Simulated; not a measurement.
## Run report: Hf3 (charge −1), molecular dynamics

The run: molecular dynamics of Hf3, charge −1, multiplicity 2. Method and program: UKS BLYP-d3bj/def2-SVP.

The geometry comes from this level: PBE-D4/def2-TZVPD. Figures and captions count atoms from 1; the log counts them from 0 in places.

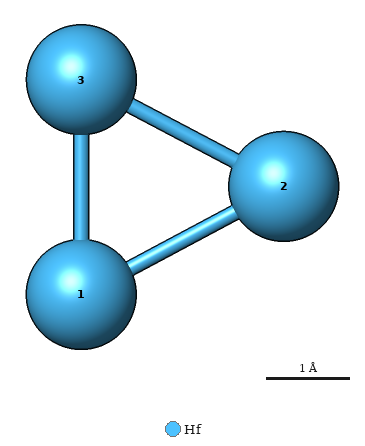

The starting structure (ball-and-stick view, seen on its broad side; atoms are numbered from 1 in the order of the input). Sticks mark near contacts. Bond lengths as drawn: Hf–Hf 2.61 to 2.78 Å.

Input
```yaml
crystal:
  periodic: [false, false, false]
  atoms:
    - {symbol: Hf, position_ang: [-1.189868, 0.976166, -0.034435]}
    - {symbol: Hf, position_ang: [0.512069, -0.799654, -1.336279]}
    - {symbol: Hf, position_ang: [0.677798, -0.176522, 1.370714]}
basis:
  gaussian: {orbitals: def2-SVP}
total_charge: -1
magnetization: {spin_polarized: true, initial_magnetization: 1}
hamiltonian: {xc: {name: BLYP}, dispersion: d3bj}
md: {timestep: 2 fs, n_steps: 15, ensemble: nvt_langevin, temperature: 500, initial_velocities: maxwell_boltzmann, friction: 0.01, seed: 223}
scf: {omitted_lower_state_checks: [starts]}
```

Launch command:
```bash
dft run in.yaml --threads 4 --pin off --events-out ev --progress --plain --max-ram 3916MiB
```

Log
```
Functional definition: BLYP
  name "BLYP"
  cite "Becke, Phys. Rev. A 38, 3098 (1988) doi:10.1103/PhysRevA.38.3098"
  cite "Lee, Yang & Parr, Phys. Rev. B 37, 785 (1988) doi:10.1103/PhysRevB.37.785"
  parameter beta = 0.0042
  parameter a = 0.04918
  parameter b = 0.132
  parameter c = 0.2533
  parameter d = 0.349
  exchange = b88_x(beta = beta)
  correlation = lyp_c(a = a, b = b, c = c, d = d)
these checks for a lower state are left out or cut short: starts
942 factors; their error is unknown
mean field evaluation 1: about -3899.0962 eV, gradient 4.1e1 eV
mean field evaluation 2: about -3736.6379 eV, gradient 1.1e2 eV
mean field evaluation 4: about -3769.4219 eV, gradient 1.5e2 eV
mean field evaluation 8: about -3911.3815 eV, gradient 5.5e-1 eV
mean field evaluation 16: about -3911.4599 eV, gradient 2.4e-1 eV
mean field evaluation 32: about -3911.4667 eV, gradient 1.2e-3 eV
mean field -3911.46668209 eV, -143.7437492796 hartree, gradient 1.4e-6 eV, S^2 1.697034; 0 other end points of the search recorded, 0 dependent functions left out
the calculation of the forces begins
reference -3911.46691062 eV, -143.7437576779 hartree; 19, 18 occupied and 77, 78 virtual orbitals, 942 factors
md step     0: t =     0.00 fs  T =   333.3 K  F+E_penalty+E_count = -3911.78166688 eV  E_kin = 0.129260 eV  (322 SCF iters)
these checks for a lower state are left out or cut short: starts, cluster_reference, orbital_swaps, neighbouring_geometries, increment
942 factors; their error is unknown
mean field evaluation 64: about -3911.4652 eV, gradient 7.7e-5 eV
mean field -3911.46517377 eV, -143.7436938498 hartree, gradient 2.5e-10 eV, S^2 1.694703; 0 other end points of the search recorded, 0 dependent functions left out
[... from here on the field's lines of each further geometry are left out, up to the last ...]
md step     1: t =     2.00 fs  T =   338.0 K  F+E_penalty+E_count = -3911.78016407 eV  E_kin = 0.131084 eV  (376 SCF iters)
WARN: at step 2 the energy moved -1.2 meV off the work of the forces, which amounts to -1.574 K. Such steps counted: 1; another is reported when that count doubles or it is the largest. The electronic state may have changed, which in a crystal more k-points or another scf.occupations.width can prevent. At a collision, shorten md.timestep. If it recurs at most steps, use a smearing in place of tetrahedra, or tighten scf.convergence.dr2_threshold (accuracy in a Gaussian basis)
md step     2: t =     4.00 fs  T =   336.1 K  F+E_penalty+E_count = -3911.77994635 eV  E_kin = 0.130352 eV  (319 SCF iters)
md step     3: t =     6.00 fs  T =   325.4 K  F+E_penalty+E_count = -3911.77900522 eV  E_kin = 0.126193 eV  (243 SCF iters)
md step     4: t =     8.00 fs  T =   239.7 K  F+E_penalty+E_count = -3911.77841950 eV  E_kin = 0.092944 eV  (258 SCF iters)
md step     5: t =    10.00 fs  T =   258.2 K  F+E_penalty+E_count = -3911.77809937 eV  E_kin = 0.100107 eV  (256 SCF iters)
md step     6: t =    12.00 fs  T =   294.6 K  F+E_penalty+E_count = -3911.77833763 eV  E_kin = 0.114249 eV  (136 SCF iters)
md step     7: t =    14.00 fs  T =   179.4 K  F+E_penalty+E_count = -3911.77869171 eV  E_kin = 0.069566 eV  (170 SCF iters)
md step     8: t =    16.00 fs  T =   164.0 K  F+E_penalty+E_count = -3911.77928003 eV  E_kin = 0.063599 eV  (248 SCF iters)
md step     9: t =    18.00 fs  T =   119.1 K  F+E_penalty+E_count = -3911.78031954 eV  E_kin = 0.046190 eV  (170 SCF iters)
md step    10: t =    20.00 fs  T =   132.6 K  F+E_penalty+E_count = -3911.78149614 eV  E_kin = 0.051412 eV  (135 SCF iters)
md step    11: t =    22.00 fs  T =   155.3 K  F+E_penalty+E_count = -3911.78273807 eV  E_kin = 0.060219 eV  (149 SCF iters)
md step    12: t =    24.00 fs  T =   121.0 K  F+E_penalty+E_count = -3911.78396729 eV  E_kin = 0.046928 eV  (366 SCF iters)
md step    13: t =    26.00 fs  T =   178.7 K  F+E_penalty+E_count = -3911.78538740 eV  E_kin = 0.069305 eV  (341 SCF iters)
md step    14: t =    28.00 fs  T =   146.6 K  F+E_penalty+E_count = -3911.78680775 eV  E_kin = 0.056838 eV  (287 SCF iters)
the calculation of the forces begins
reference -3911.47336299 eV, -143.7439947979 hartree; 19, 18 occupied and 77, 78 virtual orbitals, 942 factors
these checks for a lower state are left out or cut short: starts
942 factors; their error is unknown
mean field evaluation 448: about -3911.4731 eV, gradient 3.1e-4 eV
mean field -3911.47313446 eV, -143.7439863995 hartree, gradient 5.2e-8 eV, S^2 1.703147; 0 other end points of the search recorded, 0 dependent functions left out
the calculation of the forces begins
reference -3911.47336299 eV, -143.7439947979 hartree; 19, 18 occupied and 77, 78 virtual orbitals, 942 factors
md step    15: t =    30.00 fs  T =   146.0 K  F+E_penalty+E_count = -3911.78810669 eV  E_kin = 0.056622 eV  (332 SCF iters)
```

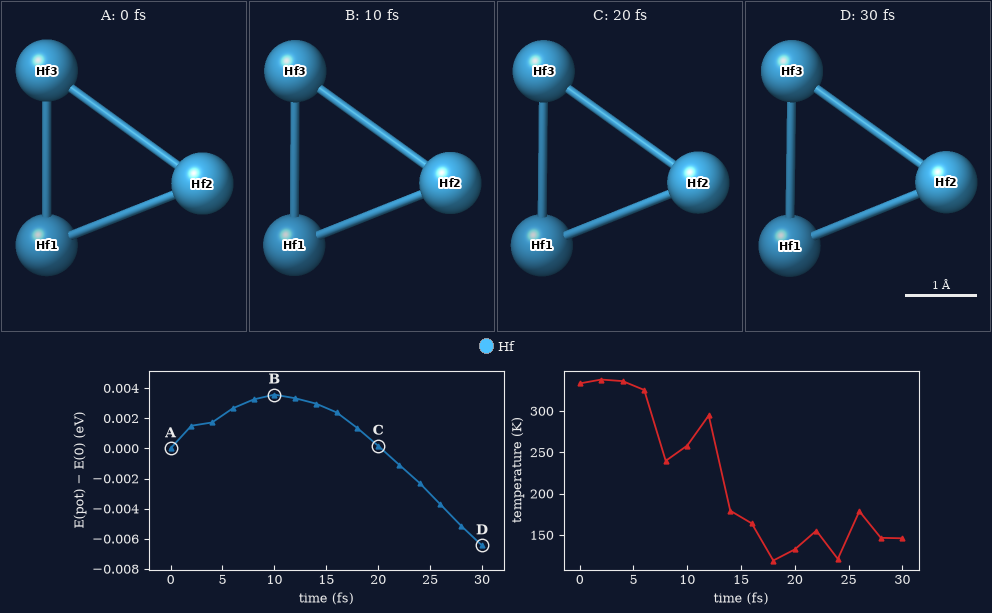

Frames of the molecular dynamics (ball-and-stick, seen at a tilt) above the curves, on which the letters mark them. The trajectory kept here has 16 frames over 30 fs. The temperature starts at 333 K, ranges from 119 to 338 K and averages 145 K over the second half. The potential energy ends 0.006 eV below its first value. After an unweighted best fit of the last frame on the first, the root-mean-square displacement is 0.02 Å.

```
Total energy: -3911.78833522 eV, -143.7555698140 hartree
Atom 0 at    -1.194263     0.991012    -0.048717 Å, force    -0.424077     0.308816    -0.189513 eV/Å
Atom 1 at     0.571982    -0.789191    -1.323887 Å, force     0.088840    -0.112141    -0.158580 eV/Å
Atom 2 at     0.647093    -0.208332     1.365679 Å, force     0.335237    -0.196675     0.348093 eV/Å
Dipole moment:    -0.016707    -0.013130    -0.065002 e Å
Checks for a lower state left out: starts
```

Trajectory as extended XYZ (Å, eV, eV/Å), 16 frames, from step=0 to step=15
```
3
Properties=species:S:1:pos:R:3:forces:R:3 step=0 time_fs=0.0 energy=-3911.78167 temperature=333.3
Hf   -1.1899    0.9762   -0.0344   -0.4188   0.2734  -0.2622
Hf    0.5121   -0.7997   -1.3363    0.0235  -0.0790  -0.2118
Hf    0.6778   -0.1765    1.3707    0.3953  -0.1944   0.4740
3
Properties=species:S:1:pos:R:3:forces:R:3 step=1 time_fs=2.0 energy=-3911.78016 temperature=338.0
Hf   -1.1920    0.9752   -0.0353   -0.4488   0.2916  -0.2858
Hf    0.5174   -0.7987   -1.3343    0.0247  -0.0741  -0.1935
Hf    0.6742   -0.1772    1.3692    0.4242  -0.2175   0.4793
3
Properties=species:S:1:pos:R:3:forces:R:3 step=2 time_fs=4.0 energy=-3911.77995 temperature=336.1
Hf   -1.1937    0.9741   -0.0362   -0.5231   0.3770  -0.1988
Hf    0.5227   -0.7976   -1.3326    0.1247  -0.1534  -0.1841
Hf    0.6702   -0.1784    1.3678    0.3984  -0.2236   0.3830
3
Properties=species:S:1:pos:R:3:forces:R:3 step=3 time_fs=6.0 energy=-3911.77900 temperature=325.4
Hf   -1.1947    0.9734   -0.0370   -0.5338   0.3849  -0.2029
Hf    0.5283   -0.7963   -1.3313    0.1277  -0.1588  -0.1982
Hf    0.6662   -0.1798    1.3668    0.4061  -0.2260   0.4011
3
Properties=species:S:1:pos:R:3:forces:R:3 step=4 time_fs=8.0 energy=-3911.77842 temperature=239.7
Hf   -1.1952    0.9730   -0.0376   -0.5395   0.3888  -0.2070
Hf    0.5336   -0.7952   -1.3302    0.1285  -0.1608  -0.2060
Hf    0.6627   -0.1813    1.3667    0.4110  -0.2280   0.4130
3
Properties=species:S:1:pos:R:3:forces:R:3 step=5 time_fs=10.0 energy=-3911.77810 temperature=258.2
Hf   -1.1952    0.9730   -0.0383   -0.5407   0.3894  -0.2107
Hf    0.5388   -0.7941   -1.3298    0.1275  -0.1598  -0.2083
Hf    0.6595   -0.1827    1.3671    0.4132  -0.2295   0.4190
3
Properties=species:S:1:pos:R:3:forces:R:3 step=6 time_fs=12.0 energy=-3911.77834 temperature=294.6
Hf   -1.1952    0.9738   -0.0392   -0.5364   0.3859  -0.2137
Hf    0.5442   -0.7929   -1.3295    0.1244  -0.1561  -0.2068
Hf    0.6566   -0.1846    1.3672    0.4120  -0.2298   0.4205
3
Properties=species:S:1:pos:R:3:forces:R:3 step=7 time_fs=14.0 energy=-3911.77869 temperature=179.4
Hf   -1.1950    0.9751   -0.0404   -0.5330   0.3837  -0.2156
Hf    0.5488   -0.7916   -1.3284    0.1223  -0.1539  -0.2075
Hf    0.6542   -0.1871    1.3672    0.4107  -0.2298   0.4231
3
Properties=species:S:1:pos:R:3:forces:R:3 step=8 time_fs=16.0 energy=-3911.77928 temperature=164.0
Hf   -1.1948    0.9766   -0.0417   -0.5282   0.3812  -0.2150
Hf    0.5520   -0.7904   -1.3273    0.1210  -0.1526  -0.2083
Hf    0.6524   -0.1898    1.3671    0.4072  -0.2285   0.4234
3
Properties=species:S:1:pos:R:3:forces:R:3 step=9 time_fs=18.0 energy=-3911.78032 temperature=119.1
Hf   -1.1952    0.9785   -0.0429   -0.5177   0.3742  -0.2129
Hf    0.5549   -0.7896   -1.3263    0.1177  -0.1489  -0.2057
Hf    0.6510   -0.1923    1.3667    0.4001  -0.2253   0.4187
3
Properties=species:S:1:pos:R:3:forces:R:3 step=10 time_fs=20.0 energy=-3911.78150 temperature=132.6
Hf   -1.1961    0.9805   -0.0436   -0.5042   0.3642  -0.2114
Hf    0.5579   -0.7896   -1.3253    0.1123  -0.1427  -0.1999
Hf    0.6497   -0.1942    1.3662    0.3919  -0.2215   0.4113
3
Properties=species:S:1:pos:R:3:forces:R:3 step=11 time_fs=22.0 energy=-3911.78274 temperature=155.3
Hf   -1.1969    0.9826   -0.0444   -0.4890   0.3531  -0.2098
Hf    0.5609   -0.7901   -1.3246    0.1063  -0.1355  -0.1920
Hf    0.6481   -0.1964    1.3658    0.3827  -0.2176   0.4017
3
Properties=species:S:1:pos:R:3:forces:R:3 step=12 time_fs=24.0 energy=-3911.78397 temperature=121.0
Hf   -1.1967    0.9847   -0.0456   -0.4733   0.3419  -0.2076
Hf    0.5639   -0.7908   -1.3242    0.1005  -0.1283  -0.1826
Hf    0.6468   -0.1988    1.3657    0.3729  -0.2136   0.3902
3
Properties=species:S:1:pos:R:3:forces:R:3 step=13 time_fs=26.0 energy=-3911.78539 temperature=178.7
Hf   -1.1961    0.9872   -0.0469   -0.4561   0.3302  -0.2026
Hf    0.5667   -0.7908   -1.3238    0.0957  -0.1219  -0.1735
Hf    0.6462   -0.2015    1.3659    0.3604  -0.2082   0.3761
3
Properties=species:S:1:pos:R:3:forces:R:3 step=14 time_fs=28.0 energy=-3911.78681 temperature=146.6
Hf   -1.1951    0.9895   -0.0479   -0.4394   0.3191  -0.1962
Hf    0.5695   -0.7900   -1.3235    0.0920  -0.1167  -0.1658
Hf    0.6464   -0.2048    1.3660    0.3475  -0.2024   0.3619
3
Properties=species:S:1:pos:R:3:forces:R:3 step=15 time_fs=30.0 energy=-3911.78811 temperature=146.0
Hf   -1.1943    0.9910   -0.0487   -0.4241   0.3088  -0.1895
Hf    0.5720   -0.7892   -1.3239    0.0888  -0.1121  -0.1586
Hf    0.6471   -0.2083    1.3657    0.3352  -0.1967   0.3481
```

Summary

| quantity | value |
| --- | --- |
| outcome | finished |
| mean temperature over the second half | 145 K |
| trajectory | 15 steps, 30 fs |
| ensemble | nvt_langevin |
| temperature in the input | 500 K |
| time step | 2 fs |
| potential energy (last step) | −3911.7883 eV |
| mean-field energy (last step) | −3911.4734 eV |
| dispersion energy (last step) | −0.3150 eV |
| ⟨S²⟩ (last step) | 1.703 |
| SCF solution under orbital rotations (last step) | stable |
| largest force (length of the vector) (last step) | 0.558 eV/Å |
| hardware | 4 threads of Arm Neoverse V2, 95 GiB of memory available, shared host |
| wall time | 4.6 min (CPU time 18 min) |
| peak memory | 0.29 GiB |

⟨S²⟩ is 1.70 against 0.75 for a pure state: the solution is spin-contaminated. So short a trajectory is not equilibrated. The logged temperature at the start can lie below the typed one, since it is counted over all degrees of freedom. The mean temperature stays far from the 500 K of the thermostat over the second half: the run isn't equilibrated.
